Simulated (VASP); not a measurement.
**TiSb2: cell size against the level of theory**

Which functional gives the lattice of TiSb2 as experiment finds it, and is a dearer one worth its cost? The levels: LDA, PBEsol, r2SCAN, r2SCAN + rVV10, optB88-vdW and BLYP + D3(BJ). The start is a cell from a database of measured crystal structures.

Program: VASP 6.6.1. Level of theory: LDA; plane waves and PAW (Ti_sv, Sb), in the first sound run; inputs show where later runs differ. Results are calculated unless marked as measured.

**Measured values to reproduce.**

For TiSb2, tetragonal CuAl2-type (Sb self-flux grown single crystal, 298 K), “The de Hass-van Alphen quantum oscillations in a three-dimensional Dirac semimetal TiSb2” (2020, arxiv:2001.07165) gives, by single crystal X-ray diffraction: lattice constant a 6.649 Å; lattice constant c 5.7976 Å.

## (1) Set-up

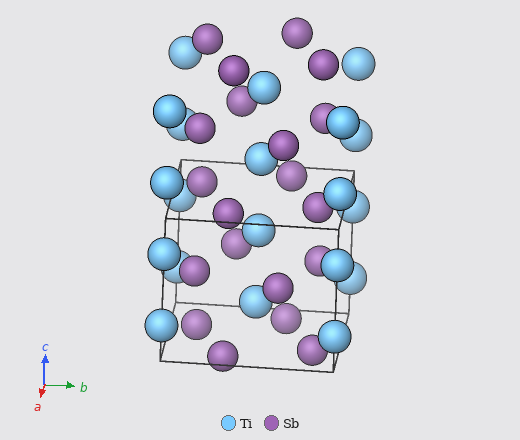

Start, viewed slightly off an axis; titanium blue, antimony purple. 1×1×2 cells are drawn. This picture shows the conventional cell, with its axes. Some periodic images of atoms are drawn too.

## (2) Relaxation with LDA

Properties are meant for the cell that this level of theory prefers, so cell and atoms are relaxed first (ISIF = 3) until forces and stress are small; EDIFFG sets the threshold. LDA, the lowest rung, knows the local density alone.

File INCAR:

```
SYSTEM = TiSb2
PREC = Accurate
ENCUT = 520
EDIFF = 1E-06
NELM = 100
ISMEAR = -1
SIGMA = 0.05
LREAL = .FALSE.
ALGO = Normal
GGA = CA
NBANDS = 28
LASPH = .TRUE.
LORBIT = 11
LWAVE = .FALSE.
LCHARG = .FALSE.
KPAR = 4
IBRION = 2
NSW = 60
ISIF = 3
EDIFFG = -0.01
```

File POSCAR:

```
TiSb2
1.0
   -3.3300000000      3.3300000000      2.9090000000
    3.3300000000     -3.3300000000      2.9090000000
    3.3300000000      3.3300000000     -2.9090000000
Ti Sb
2 4
Direct
    0.2500000000      0.2500000000      0.0000000000
    0.7500000000      0.7500000000      0.0000000000
    0.6515600000      0.1515600000      0.8031200000
    0.1515600000      0.3484400000      0.5000000000
    0.3484400000      0.8484400000      0.1968800000
    0.8484400000      0.6515600000      0.5000000000
```

File KPOINTS:

```
Automatic mesh
0
Gamma
6 6 6
0 0 0
```

The projector-augmented-wave data sets are Ti_sv and Sb (PBE family, release 64).

Run with:

```console
> mpirun -np 4 vasp_std
```

The log of the run:

```text
[banner, memory and clock lines left out]
running    4 mpi-ranks, on    1 nodes
 distrk:  each k-point on    1 cores,    4 groups
 distr:  one band on    1 cores,    1 groups

 POSCAR found type information on POSCAR TiSb
 POSCAR found :  2 types and       6 ions
|                                                                             |
|               ----> ADVICE to this user running VASP <----                  |
|                                                                             |
|     You enforced a specific xc type in the INCAR file but a different       |
|     [... a line on the potential file left out ...]
|     I HOPE YOU KNOW WHAT YOU ARE DOING!                                     |
|                                                                             |

 LDA part: xc-table for (Slater(with rela. corr.)+CA(PZ))
 , standard interpolation
 POSCAR, INCAR and KPOINTS ok, starting setup
 FFT: planning ... GRIDC
 FFT: planning ... GRID_SOFT
 FFT: planning ... GRID
 WAVECAR not read
 entering main loop
       N       E                     dE             d eps       ncg     rms          rms(c)
DAV:   1     0.434987897002E+03    0.43499E+03   -0.19498E+04  1680   0.152E+03
DAV:   2     0.139560114903E+02   -0.42103E+03   -0.41141E+03  1788   0.427E+02
DAV:   3    -0.370505698622E+02   -0.51007E+02   -0.50113E+02  2780   0.129E+02
DAV:   4    -0.418024431438E+02   -0.47519E+01   -0.47194E+01  2684   0.336E+01
DAV:   5    -0.420732492464E+02   -0.27081E+00   -0.27062E+00  2444   0.659E+00    0.146E+01
DAV:   6    -0.410469820354E+02    0.10263E+01   -0.44306E+01  2464   0.389E+01    0.922E+00
DAV:   7    -0.394093569230E+02    0.16376E+01   -0.16646E+01  2388   0.240E+01    0.490E+00
DAV:   8    -0.392524634767E+02    0.15689E+00   -0.13518E+00  2144   0.798E+00    0.883E-01
DAV:   9    -0.392494212081E+02    0.30423E-02   -0.69865E-02  2512   0.203E+00    0.546E-01
DAV:  10    -0.392487460261E+02    0.67518E-03   -0.14176E-02  2644   0.979E-01    0.141E-01
DAV:  11    -0.392484721464E+02    0.27388E-03   -0.29226E-03  2368   0.389E-01    0.568E-02
DAV:  12    -0.392484592511E+02    0.12895E-04   -0.21748E-04  2416   0.876E-02    0.570E-03
DAV:  13    -0.392484588807E+02    0.37043E-06   -0.85350E-06  2252   0.214E-02
   1 F= -.39248459E+02 E0= -.39239659E+02  d E =-.392485E+02
 curvature:   0.00 expect dE= 0.000E+00 dE for cont linesearch  0.000E+00
 trial: gam= 0.00000 g(F)=  0.862E-02 g(S)=  0.258E+00 ort = 0.000E+00 (trialstep = 0.100E+01)
 search vector abs. value=  0.267E+00
 bond charge predicted
       N       E                     dE             d eps       ncg     rms          rms(c)
DAV:   1    -0.416567274400E+02   -0.24083E+01   -0.56936E+01  2260   0.736E+01    0.130E+01
DAV:   2    -0.402368620686E+02    0.14199E+01   -0.26560E+01  2368   0.390E+01    0.526E+00
DAV:   3    -0.394013070971E+02    0.83555E+00   -0.73902E+00  2508   0.165E+01    0.319E+00
DAV:   4    -0.392385476325E+02    0.16276E+00   -0.11108E+00  2544   0.796E+00    0.115E+00
DAV:   5    -0.392602935286E+02   -0.21746E-01   -0.15770E-01  2436   0.239E+00    0.629E-01
DAV:   6    -0.392737365367E+02   -0.13443E-01   -0.20739E-02  2752   0.567E-01    0.259E-01
DAV:   7    -0.392769807640E+02   -0.32442E-02   -0.84431E-03  2864   0.394E-01    0.112E-01
DAV:   8    -0.392773805393E+02   -0.39978E-03   -0.13735E-03  2692   0.203E-01    0.164E-02
DAV:   9    -0.392774027871E+02   -0.22248E-04   -0.14402E-04  2588   0.567E-02    0.521E-03
DAV:  10    -0.392774036909E+02   -0.90384E-06   -0.14236E-05  2244   0.207E-02    0.723E-03
DAV:  11    -0.392774037443E+02   -0.53372E-07   -0.83728E-07  1252   0.825E-03
   2 F= -.39277404E+02 E0= -.39269799E+02  d E =-.289449E-01
[...]
3 F= -.39326081E+02 E0= -.39317862E+02  d E =-.776222E-01
[...]
4 F= -.39335669E+02 E0= -.39327659E+02  d E =-.958802E-02
[...]
5 F= -.39336828E+02 E0= -.39328839E+02  d E =-.107468E-01
[...]
6 F= -.39336826E+02 E0= -.39328834E+02  d E =-.107445E-01
[...]
7 F= -.39336924E+02 E0= -.39328986E+02  d E =-.985083E-04
 trial-energy change:   -0.000099  1 .order   -0.000098   -0.000153   -0.000043
 step:   1.4052(harm=  1.4052)  dis= 0.00092  next Energy=   -39.336932 (dE=-0.106E-03)
 bond charge predicted
       N       E                     dE             d eps       ncg     rms          rms(c)
DAV:   1    -0.393369656626E+02   -0.41982E-04   -0.15267E-03  1892   0.384E-01    0.439E-02
DAV:   2    -0.393369485456E+02    0.17117E-04   -0.33097E-04  2332   0.141E-01    0.237E-02
DAV:   3    -0.393369364975E+02    0.12048E-04   -0.87991E-05  2380   0.551E-02    0.137E-02
DAV:   4    -0.393369328643E+02    0.36333E-05   -0.17172E-05  2876   0.311E-02    0.444E-03
DAV:   5    -0.393369329499E+02   -0.85666E-07   -0.13949E-06  1556   0.738E-03
   8 F= -.39336933E+02 E0= -.39329017E+02  d E =-.107315E-03
 curvature:  -0.71 expect dE=-0.296E-04 dE for cont linesearch -0.507E-09
 trial: gam= 0.23469 g(F)=  0.872E-05 g(S)=  0.331E-04 ort =-0.331E-06 (trialstep = 0.109E+01)
 search vector abs. value=  0.500E-04
 reached required accuracy - stopping structural energy minimisation
```

Wall time 4.5 min (4 MPI ranks of AMD EPYC 7R43, shared host); peak memory 0.97 GiB; 17 min of CPU time.

The logs omit lines about the potential files and the build; timing stands in the text.

OUTCAR, selected parts (step 2):

```text
ion  position               nearest neighbor table
   1  0.250  0.250  0.000-   2 2.91   2 2.91   4 2.92   4 2.92   6 2.92   6 2.92   3 2.92   5 2.92
                             3 2.92   5 2.92
   2  0.750  0.750  0.000-   1 2.91   1 2.91   6 2.92   6 2.92   4 2.92   4 2.92   5 2.92   3 2.92
                             5 2.92   3 2.92
   3  0.652  0.152  0.803-   5 2.85   2 2.92   1 2.92   2 2.92   1 2.92   5 3.45   5 3.45   6 3.54
                             4 3.54   4 3.54   6 3.54   6 3.58   4 3.58   4 3.58   6 3.58
   4  0.152  0.348  0.500-   6 2.85   1 2.92   2 2.92   1 2.92   2 2.92   6 3.45   6 3.45   5 3.54
                             3 3.54   3 3.54   5 3.54   3 3.58   5 3.58   3 3.58   5 3.58
   5  0.348  0.848  0.197-   3 2.85   1 2.92   2 2.92   1 2.92   2 2.92   3 3.45   3 3.45   6 3.54
                             4 3.54   6 3.54   4 3.54   6 3.58   4 3.58   6 3.58   4 3.58
   6  0.848  0.652  0.500-   4 2.85   2 2.92   1 2.92   2 2.92   1 2.92   4 3.45   4 3.45   5 3.54
                             3 3.54   3 3.54   5 3.54   3 3.58   5 3.58   5 3.58   3 3.58

  LATTYP: Found a body centered tetragonal cell.
 ALAT       =     6.6600000000
 C/A-ratio  =     0.8735735736

 Subroutine GETGRP returns: Found 16 space group operations
 (whereof  8 operations were pure point group operations)

The static configuration has the point symmetry C_4h.
 The point group associated with its full space group is D_4h.

 Found     30 irreducible k-points:

   k-points           NKPTS =     30   k-points in BZ     NKDIM =     30   number of bands    NBANDS=     28

   dimension x,y,z NGX =    42 NGY =   42 NGZ =   42
   dimension x,y,z NGXF=    84 NGYF=   84 NGZF=   84

   ENCUT  =  520.0 eV  38.22 Ry    6.18 a.u.  10.29 10.29 10.29*2*pi/ulx,y,z

   NELECT =      44.0000    total number of electrons

 k-points in reciprocal lattice and weights: Automatic mesh
   0.00000000  0.00000000  0.00000000       0.005
   0.16666667 -0.00000000  0.00000000       0.037
   0.33333333  0.00000000  0.00000000       0.037
   0.50000000 -0.00000000  0.00000000       0.019
   0.16666667  0.16666667  0.00000000       0.037
   0.33333333  0.16666667  0.00000000       0.074
   0.50000000  0.16666667  0.00000000       0.074
  -0.33333333  0.16666667  0.00000000       0.074
  -0.16666667  0.16666667  0.00000000       0.019
[...]
-0.33333333 -0.33333333  0.33333333       0.009
   0.50000000  0.50000000  0.50000000       0.005

 average (electrostatic) potential at core
       1 -70.2049       2 -70.2049       3 -82.2326       4 -82.2326       5 -82.2326
       6 -82.2326

 E-fermi :  10.0255

 k-point     1 :       0.0000    0.0000    0.0000
  band No.  band energies     occupation
    ...
     18       6.8843      2.00000
     19       6.8843      2.00000
     20       7.6278      2.00000
     21       8.2505      2.00000
     22       9.0823      2.00000
     23      10.4436      0.00047
     24      10.8283      0.00000
     25      11.5024      0.00000
     26      11.5024      0.00000
     27      11.9216      0.00000
    ...

 k-point     2 :       0.1667   -0.0000    0.0000
  band No.  band energies     occupation
    ...
     18       7.2443      2.00000
     19       7.4894      2.00000
     20       7.9401      2.00000
     21       8.2046      2.00000
     22       9.1244      2.00000
     23      10.8080      0.00000
     24      10.8097      0.00000
     25      11.3436      0.00000
     26      11.3947      0.00000
     27      11.9536      0.00000
    ...

 k-point     3 :       0.3333    0.0000    0.0000
  band No.  band energies     occupation
    ...
     18       7.9094      2.00000
     19       8.3106      2.00000
     20       8.4395      2.00000
     21       9.2462      2.00000
     22       9.3898      1.99999
     23      10.5400      0.00007
     24      10.8384      0.00000
     25      11.1078      0.00000
     26      11.1389      0.00000
     27      11.9499      0.00000
    ...

  Total       -0.0402523     -0.0402523     -0.0295024      0.0000000      0.0000000      0.0000000
  in kB       -0.5224940     -0.5224940     -0.3829560      0.0000000      0.0000000      0.0000000
  external PRESSURE =      -0.4759813 kB  Pullay stress =       0.0000000 kB

  energy-cutoff  :      520.00
  volume of cell :      123.43
      direct lattice vectors                 reciprocal lattice vectors
    -3.303359333  3.303359333  2.827796849     0.000000000  0.151361069  0.176816096
     3.303359333 -3.303359333  2.827796849     0.151361069  0.000000000  0.176816096
     3.303359333  3.303359333 -2.827796849     0.151361069  0.151361069  0.000000000

 POSITION                                       TOTAL-FORCE (eV/Angst)
 -----------------------------------------------------------------------------------
      3.30336      3.30336     -1.41390        -0.000000      0.000000      0.000000
      3.30336      3.30336      1.41390        -0.000000      0.000000      0.000000
      1.01374      4.31710      0.00000        -0.004754     -0.004754     -0.000000
      2.28962      1.01374      0.00000         0.004754     -0.004754      0.000000
      2.28962     -1.01374      2.82780         0.004754      0.004754      0.000000
      1.01374      2.28962      2.82780        -0.004754      0.004754      0.000000
 -----------------------------------------------------------------------------------
    total drift:                                0.000000      0.000000      0.000000

  FREE ENERGIE OF THE ION-ELECTRON SYSTEM (eV)
  ---------------------------------------------------
  free  energy   TOTEN  =       -39.3369329499 eV

  energy  without entropy=      -39.3211013440  energy(sigma->0) =      -39.32901715

 reached required accuracy - stopping structural energy minimisation

 total charge
# of ion       s       p       d       tot
------------------------------------------
    1        2.165   6.112   2.073  10.349
    2        2.165   6.112   2.073  10.349
    3        1.168   1.277   0.050   2.495
    4        1.168   1.277   0.050   2.495
    5        1.168   1.277   0.050   2.495
    6        1.168   1.277   0.050   2.495
--------------------------------------------------
tot          9.001  17.331   4.344  30.677

[... 3 further parts left out ...]
```

The k-mesh is coarse for a metal. The PAW data sets were made with PBE, though LDA sets exist; this is a small mismatch. The run keeps the 16 symmetry operations of its start, so it cannot find a distortion of lower symmetry.

The steps of the relaxation:

```tsv
step	energy less that of the first step (eV)	largest force (eV/Å)	pressure (GPa)	volume (Å³)
1	0.0000	0.2113	-4.02	129.03
2	-0.0289	0.1593	4.11	119.21
3	-0.0776	0.1869	0.20	123.40
4	-0.0872	0.0447	0.08	123.36
5	-0.0884	0.0188	0.03	123.34
6	-0.0884	0.0227	0.03	123.34
7	-0.0885	0.0113	-0.02	123.40
8	-0.0885	0.0067	-0.05	123.43
```

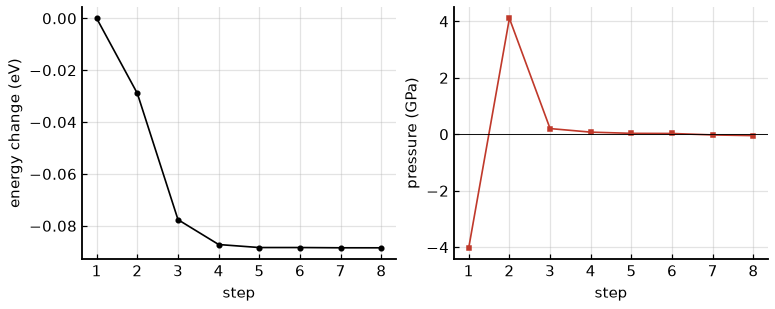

Energy and pressure along the relaxation.

```tsv
conventional cell, symmetrised	before	after	change
a (Å)	6.660	6.607	-0.8 %
b (Å)	6.660	6.607	-0.8 %
c (Å)	5.818	5.656	-2.8 %
volume (Å³/atom)	21.51	20.57	-4.3 %
```

The atoms that moved most (Å, as changes of fractional coordinates times the final cell):

```tsv
atom	dx	dy	dz	length
Sb3	0.012	0.012	0.000	0.018
Sb4	-0.012	0.012	0.000	0.018
Sb5	-0.012	-0.012	0.000	0.018
Sb6	0.012	-0.012	0.000	0.018
```

The relaxed structure:

```xyz
6
Lattice="-3.3034 3.3034 2.8278 3.3034 -3.3034 2.8278 3.3034 3.3034 -2.8278" Properties=species:S:1:pos:R:3 pbc="T T T"
Ti    0.0000    0.0000    1.4139
Ti    0.0000    0.0000    4.2417
Sb    1.0137    4.3171    0.0000
Sb    2.2896    1.0137    0.0000
Sb    2.2896   -1.0137    2.8278
Sb    1.0137    2.2896    2.8278
```

Numbers from this step:

- electrons: 44
- bands: 28
- irreducible k-points: 30
- symmetry operations: 16
- free energy (TOTEN): -39.34 eV
- energy at zero smearing: -39.33 eV
- Fermi energy: 10.03 eV
- pressure: -0.04760 GPa
- metallic: yes
- SCF cycles over all ionic steps: 63

It ends with a largest force of 0.007 eV/Å and a pressure of -0.05 GPa. The volume lies -4.3 % from that of the database's start, which holds the thermal and zero-point expansion of its experiment. LDA is known to overbind. The conventional cell has a = 6.607 and c = 5.656 Å.

[end of part 1 of 3]

[Lines on the potential files, build, host, timing and source positions are cut from VASP's logs without a mark.]

[Logs are printed without paths, hosts, clocks, repeated set-up lines and the standing remarks that a program may print on its own settings, such as how far it seeks lower states.]

[Hosts, paths, dates, database ids (printed as entryN), source tags and the programs' standing remarks are cut or masked in the printed files.]

[A measured line is paired with the nearest computed mode of its activity, which favours agreement.]

[In band tables of VASP the shares of atoms and orbitals are scaled to a sum of 1 inside the atoms' spheres.]
